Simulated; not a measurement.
# KI: energies, forces and stress near the listed structure

A set of self-consistent runs on KI under moves of single atoms, random distortions, swapped elements, distortions that keep the symmetry, to map its energy surface near the listed cell.

Computed with an electronic-structure code (DFT PBE, scalar-relativistic, plane waves, PAW, unless a step's input says otherwise).

1 further run of the same task is left out (it didn't finish).

## Step 1: The starting structure

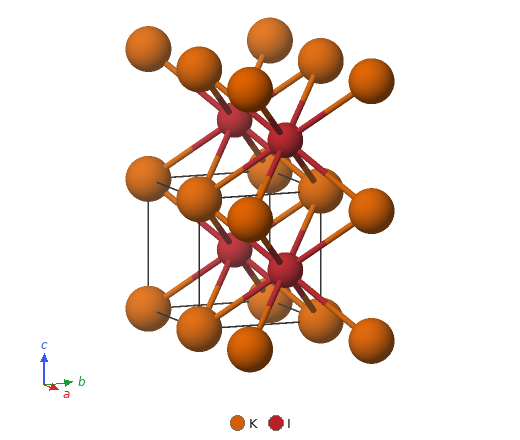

The starting structure, seen slightly off an axis (potassium orange, iodine red). 2×1×2 cells are drawn. Atoms on the faces are drawn again on the opposite ones.

Structure file:

```cif
data_structure
_symmetry_space_group_name_H-M 'Pm-3m'
_symmetry_Int_Tables_number 221
_cell_length_a 4.2912
_cell_length_b 4.2912
_cell_length_c 4.2912
_cell_angle_alpha 90.000
_cell_angle_beta 90.000
_cell_angle_gamma 90.000
_cell_volume 79.02
loop_
_atom_site_label
_atom_site_type_symbol
_atom_site_symmetry_multiplicity
_atom_site_Wyckoff_symbol
_atom_site_fract_x
_atom_site_fract_y
_atom_site_fract_z
_atom_site_occupancy
K1 K 1 a 0.00000 0.00000 0.00000 1
I1 I 1 b 0.50000 0.50000 0.50000 1
```

The structure comes from the Materials Project (structure only).

## Step 2: One atom moved

The change: atom 2 (I) moved by 0.09 Å.

input.yaml

```yaml
crystal:
  lattice:
    - [4.29119666, 0.0, 0.0]
    - [0.0, 4.29119666, 0.0]
    - [0.0, 0.0, 4.29119666]
  atoms:
    - { symbol: K, position: [0.0, 0.0, 0.0] }
    - { symbol: I, position: [0.487465035, 0.483615293, 0.5037798314] }
basis:
  ecutwfc: 420
kpoints:
  mp_grid: { grid: [6, 6, 6] }
hamiltonian:
  xc: pbe
scf:
  occupations: { method: gaussian, width: 0.02 }
output:
  forces: true
  stress: true
  eigenvalues: true
```

On the command line:

```console
$ dft run input.yaml --threads 1 --pin off --max-ram 1331MiB --backend cpu --events-out ev --progress --plain --runs-dir out
```

Standard output:

```text
Warning: RAYON_NUM_THREADS=1 ignored (pool sized by the plan → 1); use --threads N
Engine: dft, x86_64-unknown-linux-gnu
Pseudopotentials: kind: paw
Pseudopotential: K, paw, valence charge 9, recommended cutoff 420 eV (normal), K.paw
Pseudopotential: I, paw, valence charge 17, recommended cutoff 420 eV (normal), I.paw
Functional definition: PBE
  parameter kappa = 0.804
  parameter beta = 0.06672455060314922
  exchange = pbe_x(kappa = kappa, mu = beta*pi^2/3)
  correlation = pbe_c(beta = beta)
Crystal: 2 atoms, lattice volume = 79.020 Å³
Basis set: ecut = 420 eV, 1551 PW (Γ), exchange–correlation on 60×60×60 points (8 copies of the dense FFT grid, shifted against one another)
Bands: 17, of which v1, the nominal top of the filled ones, is band 13 counted from 1 (12 counted from 0)
Symmetry: 1 space group operations
Space group: P1 (ITA 1), of the structure as read, at distance tolerance 4.3e-5 Å
k-points: 112 of 216 (time reversal used)
Non-local potential: K, projectors of the file, l = 0: 3, l = 1: 2, l = 2: 2
Non-local potential: I, projectors of the file, l = 0: 2, l = 1: 2, l = 2: 2, l = 3: 2
PAW form: soft (Blöchl's): semilocal exchange-correlation on the pseudo side does not see the compensation charge
PAW one-centre angular grid: K, 110 points (default); XC on 64 Gauss nodes
PAW one-centre angular grid: I, 590 points (default); XC on 64 Gauss nodes
Initial density: superposition of atomic densities (neutral atoms: chi_scale 0, normalization atom), corrected by the library's trained network
Initial wavefunctions: pseudopotential atomic-orbital guess
Functional: x = pbe(κ = 0.804, μ = 0.2195149727645171), c = pbe(β = 0.06672455060314922)
SCF iter   1: F=—  HF=-9053.552010 eV  |F-HF|=—  |Δ(HF+E_count)|=         —  Δρ=4.75e-4  dr2=2.09e-4  ethr=1.77e-3  ⟨swp⟩=8.0  Hψ=11621  notcnv=0
preconditioner: auto → Resta (q_TF=auto, 2.267 Å⁻¹)  ε∞=2.3  [insulator: Δε(μ)=3.329 eV  Ē_g=13.720 eV  σ=0.020 eV  W_gap=1.00  n_scr=18 (ndim 8)  ℏωp=15.6 eV  f_vac=0.056  D(μ)=0.00/eV (n_scr^D=0)  ε∞_Penn≈2.3]
SCF iter   2: F=—  HF=-9053.551473 eV  |F-HF|=—  |Δ(HF+E_count)|=   5.37e-4  Δρ=3.42e-4  dr2=2.06e-4  ethr=8.02e-7  ⟨swp⟩=3.3  Hψ=5378  notcnv=0
SCF iter   3: F=—  HF=-9053.551519 eV  |F-HF|=—  |Δ(HF+E_count)|=   4.58e-5  Δρ=1.16e-4  dr2=1.26e-5  ethr=7.91e-7  ⟨swp⟩=3.0  Hψ=3145  notcnv=0
SCF iter   4: F=—  HF=-9053.551549 eV  |F-HF|=—  |Δ(HF+E_count)|=   3.03e-5  Δρ=5.63e-5  dr2=2.12e-6  ethr=4.86e-8  ⟨swp⟩=2.0  Hψ=2529  notcnv=0
SCF iter   5: F=—  HF=-9053.551553 eV  |F-HF|=—  |Δ(HF+E_count)|=   3.37e-6  Δρ=2.78e-5  dr2=7.90e-7  ethr=8.14e-9  ⟨swp⟩=2.9  Hψ=3301  notcnv=0
SCF iter   6: F=—  HF=-9053.551552 eV  |F-HF|=—  |Δ(HF+E_count)|=   2.91e-7  Δρ=1.48e-5  dr2=2.84e-7  ethr=3.04e-9  ⟨swp⟩=2.0  Hψ=3265  notcnv=0
SCF iter   7: F=-9053.551552 eV  HF=-9053.551552 eV  |F-HF|=9.91e-9  |Δ(HF+E_count)|=   1.93e-7  Δρ=2.38e-6  dr2=6.10e-9  ethr=3.85e-10  ⟨swp⟩=3.9  Hψ=9432  notcnv=0
SCF 1 converged in 7 iterations: F = -9053.551552 eV  dr2 = 6.10e-9
SCF converged after 7 iterations
Free energy (F): -9053.551552 eV
Harris-Foulkes:  -9053.551552 eV  (|F-HF|=9.91e-9)
Internal energy: -9053.551552 eV  (E = F + TS)
E sigma→0 (E₀):  -9053.551552 eV
Fermi energy:    5.541252 eV
--- Per-component energies (eV) ---
  E_band       = -495.954423
  E_kinetic    = 442.992825
  E_local      = -2647.226616  (includes V_loc(G=0)·N_el)
  E_nonlocal   = -77.591445
  E_hartree    = 1263.264182
  E_xc         = -263.556135
  E_vxc        = -293.920808  (∫ρ·V_xc dr)
  E_paw        = -5598.817567  (= ΣΔE_a)
  E_vpaw       = -446.732514  (= ΣTr[D̂ρ^β])
  E_aug_tail   = -0.000011  (compensation charges beyond the density's cutoff)
  E_ewald      = -2172.616786
  E_smearing   = -0.000000  (= −TS)
  E_closure    = 0.000000  (closes the sum)
  Σ components = -9053.551552   (vs F -9053.551552, Δ=0.00e0)
--- Forces (eV/Å), atoms counted from 1 ---
  atom   1  K     -0.03106669    -0.04032228     0.00945326
  atom   2  I      0.03104130     0.04028752    -0.00944642
  max |Σ_I F_I| component: 3.48e-5 eV/Å
--- Stress (GPa, compression-positive) ---
        0.506561       0.028032      -0.006547
        0.028032       0.504325      -0.008513
       -0.006547      -0.008513       0.509520
  P = ⅓ Tr σ = 0.5068 GPa (5.068 kbar)
--- Band table (eV; the first three rows and the last of 112) ---
  k-point 0: bands = ["-39.3717", "-39.3717", "-39.3716", "-39.3704", "-39.3703", "-25.4919", "-8.9470", "-8.9459", "-8.9459", "-7.2840", "3.5122", "3.5131", "3.5137", "7.2096", "8.6493", "8.6572", "12.2430"]
  k-point 1: bands = ["-39.3718", "-39.3717", "-39.3716", "-39.3704", "-39.3703", "-25.4908", "-8.9904", "-8.9437", "-8.9431", "-7.2078", "2.8722", "3.5314", "3.5321", "7.7855", "8.8523", "9.3094", "12.1560"]
  k-point 2: bands = ["-39.3718", "-39.3717", "-39.3716", "-39.3703", "-39.3700", "-25.4884", "-9.0721", "-8.9378", "-8.9373", "-7.0569", "1.9578", "3.5688", "3.5702", "8.7335", "9.4196", "10.5783", "11.8810"]
  k-point 111: bands = ["-39.3719", "-39.3718", "-39.3718", "-39.3697", "-39.3696", "-25.4785", "-9.0109", "-9.0104", "-9.0104", "-6.7660", "2.2188", "2.2188", "2.2199", "9.5110", "9.5136", "9.5157", "12.6783"]
```

Wall time 26 s (1 thread of an x86-64 CPU, shared host); peak memory 0.46 GiB.

## Step 3: One element swapped, cell strained: I → Cl, first probe

What differs from the listed cell: Cl takes all sites of I, and lengths are scaled by 0.935 as a first guess of the size; strain xx, yy, zz, yz, xz, xy = +4.3, +4.3, +4.3, +0.0, +0.0, +0.0 %.

input.yaml

```yaml
crystal:
  lattice:
    - [4.1842661372, 0.0, 0.0]
    - [0.0, 4.1842661372, 0.0]
    - [0.0, 0.0, 4.1842661372]
  atoms:
    - { symbol: K, position: [0.0, 0.0, 0.0] }
    - { symbol: Cl, position: [0.5, 0.5, 0.5] }
basis:
  ecutwfc: 420
kpoints:
  mp_grid: { grid: [4, 4, 4] }
hamiltonian:
  xc: pbe
scf:
  occupations: { method: gaussian, width: 0.1 }
output:
  forces: true
  stress: true
  eigenvalues: true
```

On the command line:

```console
$ dft run input.yaml --threads 1 --pin off --max-ram 1331MiB --backend cpu --events-out ev --progress --plain --runs-dir out
```

Standard output:

```text
[... 31 lines left out ...]
SCF 1 converged in 6 iterations: F = -2620.892006 eV  dr2 = 3.64e-8
SCF converged after 6 iterations
Free energy (F): -2620.892006 eV
Harris-Foulkes:  -2620.892006 eV  (|F-HF|=2.88e-8)
Internal energy: -2620.892006 eV  (E = F + TS)
E sigma→0 (E₀):  -2620.892006 eV
Fermi energy:    2.379545 eV
--- Per-component energies (eV) ---
  E_band       = -150.243424
  E_kinetic    = 413.472261
  E_local      = -874.631661  (includes V_loc(G=0)·N_el)
  E_nonlocal   = 40.779774
  E_hartree    = 291.160089
  E_xc         = -242.163943
  E_vxc        = -286.649214  (∫ρ·V_xc dr)
  E_paw        = -1440.969350  (= ΣΔE_a)
  E_vpaw       = -25.533553  (= ΣTr[D̂ρ^β])
  E_aug_tail   = 0.000086  (compensation charges beyond the density's cutoff)
  E_ewald      = -808.539263
  E_smearing   = -0.000000  (= −TS)
  E_closure    = -0.000000  (closes the sum)
  Σ components = -2620.892006   (vs F -2620.892006, Δ=0.00e0)
--- Forces (eV/Å), atoms counted from 1 ---
  atom   1  K     -0.00000000     0.00000000     0.00000000
  atom   2  Cl     0.00000000    -0.00000000     0.00000000
  max |Σ_I F_I| component: 2.86e-30 eV/Å
--- Stress (GPa, compression-positive) ---
       -2.620480       0.000000       0.000000
       -0.000000      -2.620480       0.000000
        0.000000       0.000000      -2.620480
  P = ⅓ Tr σ = -2.6205 GPa (-26.205 kbar)
--- Band table (eV; the first three rows and the last of 10) ---
  k-point 0: bands = ["-28.1988", "-11.7605", "-11.6178", "-11.6178", "-11.6178", "0.2740", "0.2740", "0.2740", "4.3326", "7.0236", "7.0236", "10.2009"]
  k-point 1: bands = ["-28.1958", "-11.9139", "-11.6124", "-11.6124", "-11.4715", "-0.2989", "0.2875", "0.2875", "5.3178", "7.4041", "7.5837", "10.0144"]
  k-point 2: bands = ["-28.1929", "-12.0060", "-11.6069", "-11.6069", "-11.3851", "-0.7507", "0.3009", "0.3009", "6.9923", "7.2707", "8.0092", "9.9058"]
  k-point 9: bands = ["-28.1817", "-11.6937", "-11.6937", "-11.6937", "-11.5694", "-0.3958", "-0.3958", "-0.3958", "8.3867", "8.3867", "8.3867", "9.1969"]
```

Run time: 1.9 s. Hardware: 1 thread of an x86-64 CPU, shared host; peak memory 0.3 GiB.

## Step 4: One element swapped, cell strained: I → Cl

input.yaml: that of step 3 with these lines changed.

```diff
@@ -11,3 +11,3 @@
 kpoints:
-  mp_grid: { grid: [4, 4, 4] }
+  mp_grid: { grid: [6, 6, 6] }
 hamiltonian:
@@ -15,3 +15,3 @@
 scf:
-  occupations: { method: gaussian, width: 0.1 }
+  occupations: { method: gaussian, width: 0.02 }
 output:
@@ -20 +20,2 @@
   eigenvalues: true
+  populations: true
```

On the command line:

```console
$ dft run input.yaml --threads 1 --pin off --max-ram 1331MiB --backend cpu --events-out ev --progress --plain --runs-dir out
```

Standard output:

```text
Warning: RAYON_NUM_THREADS=1 ignored (pool sized by the plan → 1); use --threads N
[... 3 set-up lines as earlier in the session ...]
Pseudopotential: Cl, paw, valence charge 7, recommended cutoff 420 eV (normal), Cl.paw
[... 5 set-up lines as earlier in the session ...]
Crystal: 2 atoms, lattice volume = 73.258 Å³
Basis set: ecut = 420 eV, 1365 PW (Γ), exchange–correlation on 60×60×60 points (8 copies of the dense FFT grid, shifted against one another)
Bands: 12, of which v1, the nominal top of the filled ones, is band 8 counted from 1 (7 counted from 0)
Symmetry: 48 space group operations
Space group: Pm-3m (ITA 221), of the structure as read, at distance tolerance 4.2e-5 Å
k-points: 20 of 216
[... 1 set-up line as earlier in the session ...]
Non-local potential: Cl, projectors of the file, l = 0: 2, l = 1: 2, l = 2: 2
[... 2 set-up lines as earlier in the session ...]
PAW one-centre angular grid: Cl, 110 points (default); XC on 64 Gauss nodes
[... 3 set-up lines as earlier in the session ...]
SCF iter   1: F=—  HF=-2620.892468 eV  |F-HF|=—  |Δ(HF+E_count)|=         —  Δρ=3.39e-4  dr2=1.20e-4  ethr=1.77e-3  ⟨swp⟩=7.8  Hψ=1615  notcnv=0
preconditioner: auto → none  [insulator: Δε(μ)=3.905 eV  Ē_g=14.632 eV  σ=0.020 eV  W_gap=1.00  n_scr=6 (ndim 8)  ℏωp=16.2 eV  f_vac=0.058  D(μ)=0.00/eV (n_scr^D=0)  ε∞_Penn≈2.2]
SCF iter   2: F=—  HF=-2620.892694 eV  |F-HF|=—  |Δ(HF+E_count)|=   2.25e-4  Δρ=2.88e-4  dr2=9.17e-5  ethr=7.49e-7  ⟨swp⟩=2.4  Hψ=655  notcnv=0
SCF iter   3: F=—  HF=-2620.892759 eV  |F-HF|=—  |Δ(HF+E_count)|=   6.58e-5  Δρ=1.15e-4  dr2=8.91e-6  ethr=5.73e-7  ⟨swp⟩=2.0  Hψ=385  notcnv=0
SCF iter   4: F=—  HF=-2620.892773 eV  |F-HF|=—  |Δ(HF+E_count)|=   1.39e-5  Δρ=3.85e-5  dr2=8.24e-7  ethr=5.57e-8  ⟨swp⟩=2.2  Hψ=320  notcnv=0
iter 5 did not close the SCF: its close was put off for the readings that it lacked (scf_convergence_deferred on its scf_iter line)
SCF iter   5: F=-2620.892777 eV  HF=-2620.892777 eV  |F-HF|=1.18e-8  |Δ(HF+E_count)|=   3.96e-6  Δρ=3.40e-6  dr2=6.09e-9  ethr=5.15e-9  ⟨swp⟩=2.0  Hψ=379  notcnv=0
SCF iter   6: F=-2620.892777 eV  HF=-2620.892777 eV  |F-HF|=1.46e-11  |Δ(HF+E_count)|=   1.58e-8  Δρ=3.93e-7  dr2=2.18e-10  ethr=3.81e-11  ⟨swp⟩=2.0  Hψ=855  notcnv=0
SCF 1 converged in 6 iterations: F = -2620.892777 eV  dr2 = 2.18e-10
SCF converged after 6 iterations
Free energy (F): -2620.892777 eV
Harris-Foulkes:  -2620.892777 eV  (|F-HF|=1.46e-11)
Internal energy: -2620.892777 eV  (E = F + TS)
E sigma→0 (E₀):  -2620.892777 eV
Fermi energy:    2.377382 eV
--- Per-component energies (eV) ---
  E_band       = -150.251204
  E_kinetic    = 413.463272
  E_local      = -874.617548  (includes V_loc(G=0)·N_el)
  E_nonlocal   = 40.779617
  E_hartree    = 291.150613
  E_xc         = -242.161004
  E_vxc        = -286.645389  (∫ρ·V_xc dr)
  E_paw        = -1440.968551  (= ΣΔE_a)
  E_vpaw       = -25.532649  (= ΣTr[D̂ρ^β])
  E_aug_tail   = 0.000086  (compensation charges beyond the density's cutoff)
  E_ewald      = -808.539263
  E_smearing   = -0.000000  (= −TS)
  E_closure    = 0.000000  (closes the sum)
  Σ components = -2620.892777   (vs F -2620.892777, Δ=0.00e0)
--- Forces (eV/Å), atoms counted from 1 ---
  atom   1  K     -0.00000000     0.00000000     0.00000000
  atom   2  Cl     0.00000000     0.00000000    -0.00000000
  max |Σ_I F_I| component: 7.40e-30 eV/Å
--- Stress (GPa, compression-positive) ---
       -2.626695       0.000000       0.000000
        0.000000      -2.626695       0.000000
        0.000000       0.000000      -2.626695
  P = ⅓ Tr σ = -2.6267 GPa (-26.267 kbar)
--- Band table (eV; the first three rows and the last of 20) ---
  k-point 0: bands = ["-28.1984", "-11.7619", "-11.6175", "-11.6175", "-11.6175", "0.2728", "0.2728", "0.2728", "4.3322", "7.0234", "7.0234", "10.2011"]
  k-point 1: bands = ["-28.1970", "-11.8548", "-11.6148", "-11.6148", "-11.5283", "-0.0346", "0.2796", "0.2796", "4.8142", "7.1983", "7.3267", "10.0982"]
  k-point 2: bands = ["-28.1940", "-11.9635", "-11.6093", "-11.6093", "-11.4261", "-0.5365", "0.2930", "0.2930", "5.9081", "7.6585", "7.7170", "9.9498"]
  k-point 19: bands = ["-28.1813", "-11.6933", "-11.6933", "-11.6933", "-11.5709", "-0.3969", "-0.3969", "-0.3969", "8.3863", "8.3863", "8.3863", "9.1967"]
--- Löwdin populations: 2 sites ---
  site symbol       q [e]
     0      K      8.2246
     1     Cl      7.7208
  spilling = 0.003416 (of n_electrons = 16.000000)
```

Run time: 3 s. Hardware: 1 thread of an x86-64 CPU, shared host; peak memory 0.32 GiB.

By site:

```csv
atom,Löwdin electrons
K1,8.22
Cl2,7.72
```

## Step 5: Changing settings: mp_grid.grid [3, 3, 3], mp_grid.shift [0.5, 0.5, 0.5]

input.yaml: that of step 4 with these lines changed.

```diff
@@ -11,3 +11,3 @@
 kpoints:
-  mp_grid: { grid: [6, 6, 6] }
+  mp_grid: { grid: [3, 3, 3], shift: [0.5, 0.5, 0.5] }
 hamiltonian:
@@ -18,4 +18,3 @@
   forces: true
+  eigenvalues: true
   stress: true
-  eigenvalues: true
-  populations: true
```

On the command line:

```console
$ dft run input.yaml --threads 1 --pin off --max-ram 1331MiB --backend cpu --events-out ev --progress --plain --runs-dir out
```

Standard output:

```text
Warning: RAYON_NUM_THREADS=1 ignored (pool sized by the plan → 1); use --threads N
[... 9 set-up lines as earlier in the session ...]
Crystal: 2 atoms, lattice volume = 73.258 Å³
Basis set: ecut = 420 eV, 1365 PW (Γ), exchange–correlation on 60×60×60 points (8 copies of the dense FFT grid, shifted against one another)
Bands: 12, of which v1, the nominal top of the filled ones, is band 8 counted from 1 (7 counted from 0)
[... 2 set-up lines as earlier in the session ...]
k-points: 4 of 27
[... 8 set-up lines as earlier in the session ...]
SCF iter   1: F=—  HF=-2620.899975 eV  |F-HF|=—  |Δ(HF+E_count)|=         —  Δρ=5.65e-4  dr2=3.75e-4  ethr=1.77e-3  ⟨swp⟩=8.8  Hψ=328  notcnv=0
preconditioner: auto → none  [insulator: Δε(μ)=5.396 eV  Ē_g=14.616 eV  σ=0.020 eV  W_gap=1.00  n_scr=6 (ndim 8)  ℏωp=16.2 eV  f_vac=0.058  D(μ)=0.00/eV (n_scr^D=0)  ε∞_Penn≈2.2]
SCF iter   2: F=—  HF=-2620.900293 eV  |F-HF|=—  |Δ(HF+E_count)|=   3.17e-4  Δρ=2.03e-4  dr2=2.50e-5  ethr=2.34e-6  ⟨swp⟩=2.0  Hψ=124  notcnv=0
SCF iter   3: F=—  HF=-2620.900363 eV  |F-HF|=—  |Δ(HF+E_count)|=   7.05e-5  Δρ=9.75e-5  dr2=6.82e-6  ethr=1.56e-7  ⟨swp⟩=2.8  Hψ=87  notcnv=0
iter 4 did not close the SCF: its close was put off for the readings that it lacked (scf_convergence_deferred on its scf_iter line)
SCF iter   4: F=-2620.900392 eV  HF=-2620.900391 eV  |F-HF|=4.54e-7  |Δ(HF+E_count)|=   2.79e-5  Δρ=1.24e-5  dr2=8.09e-8  ethr=4.26e-8  ⟨swp⟩=2.0  Hψ=86  notcnv=0
iter 5 did not close the SCF: its close was put off for the readings that it lacked (scf_convergence_deferred on its scf_iter line)
SCF iter   5: F=-2620.900392 eV  HF=-2620.900392 eV  |F-HF|=1.23e-8  |Δ(HF+E_count)|=   5.05e-7  Δρ=2.57e-6  dr2=2.52e-9  ethr=5.05e-10  ⟨swp⟩=2.0  Hψ=76  notcnv=0
SCF iter   6: F=-2620.900392 eV  HF=-2620.900392 eV  |F-HF|=1.82e-11  |Δ(HF+E_count)|=   1.40e-8  Δρ=1.54e-7  dr2=1.15e-11  ethr=1.57e-11  ⟨swp⟩=2.0  Hψ=144  notcnv=0
SCF 1 converged in 6 iterations: F = -2620.900392 eV  dr2 = 1.15e-11
SCF converged after 6 iterations
Free energy (F): -2620.900392 eV
Harris-Foulkes:  -2620.900392 eV  (|F-HF|=1.82e-11)
Internal energy: -2620.900392 eV  (E = F + TS)
E sigma→0 (E₀):  -2620.900392 eV
Fermi energy:    2.884916 eV
--- Per-component energies (eV) ---
  E_band       = -150.312970
  E_kinetic    = 413.407340
  E_local      = -874.532109  (includes V_loc(G=0)·N_el)
  E_nonlocal   = 40.779394
  E_hartree    = 291.091027
  E_xc         = -242.144509
  E_vxc        = -286.623745  (∫ρ·V_xc dr)
  E_paw        = -1440.962358  (= ΣΔE_a)
  E_vpaw       = -25.526030  (= ΣTr[D̂ρ^β])
  E_aug_tail   = 0.000086  (compensation charges beyond the density's cutoff)
  E_ewald      = -808.539263
  E_smearing   = -0.000000  (= −TS)
  E_closure    = 0.000000  (closes the sum)
  Σ components = -2620.900392   (vs F -2620.900392, Δ=0.00e0)
--- Forces (eV/Å), atoms counted from 1 ---
  atom   1  K     -0.00000000     0.00000000     0.00000000
  atom   2  Cl     0.00000000    -0.00000000    -0.00000000
  max |Σ_I F_I| component: 1.05e-29 eV/Å
--- Stress (GPa, compression-positive) ---
       -2.677450       0.000000       0.000000
        0.000000      -2.677450       0.000000
        0.000000       0.000000      -2.677450
  P = ⅓ Tr σ = -2.6775 GPa (-26.775 kbar)
--- Band table (eV) ---
  k-point 0: bands = ["-28.1905", "-11.8834", "-11.6342", "-11.6342", "-11.4676", "-0.0794", "0.0748", "0.0748", "5.5885", "7.6776", "7.6776", "9.6655"]
  k-point 1: bands = ["-28.1862", "-11.9220", "-11.6281", "-11.6249", "-11.4529", "-0.6137", "0.1003", "0.1295", "7.2033", "7.4692", "8.0141", "9.2896"]
  k-point 2: bands = ["-28.1819", "-11.7025", "-11.7025", "-11.6304", "-11.6181", "-0.4130", "-0.4130", "0.1814", "6.6551", "7.7766", "8.7840", "8.7840"]
  k-point 3: bands = ["-28.1778", "-11.6900", "-11.6900", "-11.6900", "-11.5831", "-0.4062", "-0.4062", "-0.4062", "8.3839", "8.3839", "8.3839", "9.1953"]
```

Run time: 1.3 s. Hardware: 1 thread of an x86-64 CPU, shared host; peak memory 0.29 GiB.

```csv
run,ending,energy change,pressure (GPa),gap (eV),force (eV/Å),cycles,time
step 4,converged,0,-2.6,3.91,0.00,6,3 s
variant,converged,-3.8 meV/atom,-2.7,5.41,0.00,6,1.3 s
```

Changing the k-point mesh moves the energy by -3.8 meV/atom, and the gap on the mesh goes from 3.91 to 5.41 eV. Sampling errors of the energy have no fixed sign. A gap read on a mesh depends on which points the mesh holds, and a coarse mesh shifts the density too. Cost: 1.3 s against 3 s. These settings are too coarse to quote as the system's properties.

[end of part 1 of 2]
